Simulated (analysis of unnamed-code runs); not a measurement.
# Polaron hop: electron on W in BaWO₄

In BaWO₄ (I4₁/a) one electron was added, which traps itself on a W atom with the lattice distorted round it. The picture follows the energy (PBEsol+U, 96 atoms) while all atoms move in a straight line from the structure with the electron on one atom to that with it on another, 4.0 Å away, keeping the lowest state found at each point.

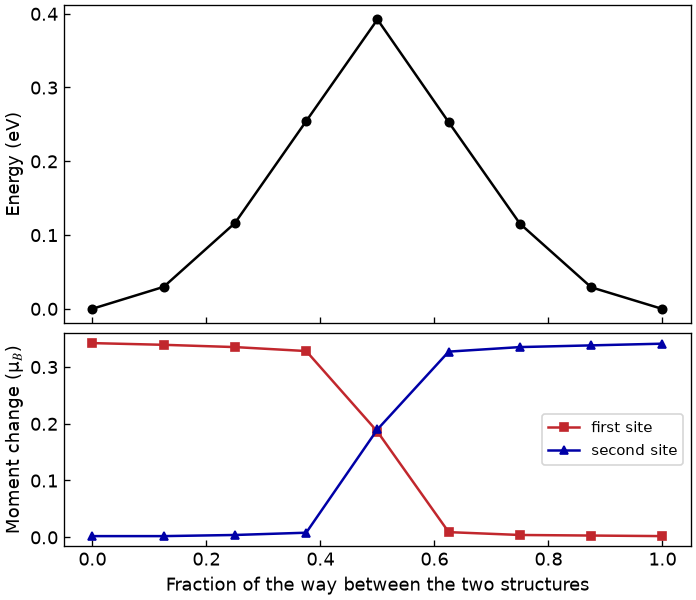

The energy rises to 0.39 eV halfway, and both ends are alike. At the start the electron sits on the first W atom, whose moment differs from that in the host by 0.34 μB; at the end it sits on the second. At the top both atoms share it (0.19 and 0.19 μB). The straight line between the structures isn't the lowest path, and only a few of its points were run, so this is a rough figure for the barrier. Both the trapping and the barrier depend on the U that was chosen.

Unless a measurement is named, the values are calculated.

Measured cost of this study's runs, whether or not they are used above (BaWO4, 96 atoms, k-mesh 1×1×1, cutoff 420 eV), all on 1 × NVIDIA GB200 (shared by up to 2 runs) with 32 threads of Arm Neoverse V2, shared host:

| run | level | charge | runs | wall time |
| --- | --- | --- | --- | --- |
| relaxation of atoms | PBEsol+U | 0 | 1 | 7.7 s |
| relaxation of atoms | PBEsol+U, spin-polarised | -1 | 2 | 25 to 30 s each |
| SCF, from a saved state | PBEsol+U, spin-polarised | -1 | 10 | 3 to 5.9 s each |
| SCF | PBEsol+U, spin-polarised | -1 | 1 | 4.7 s |

Each time is that of one step. Some steps read the files of earlier runs, which need not all be listed here.
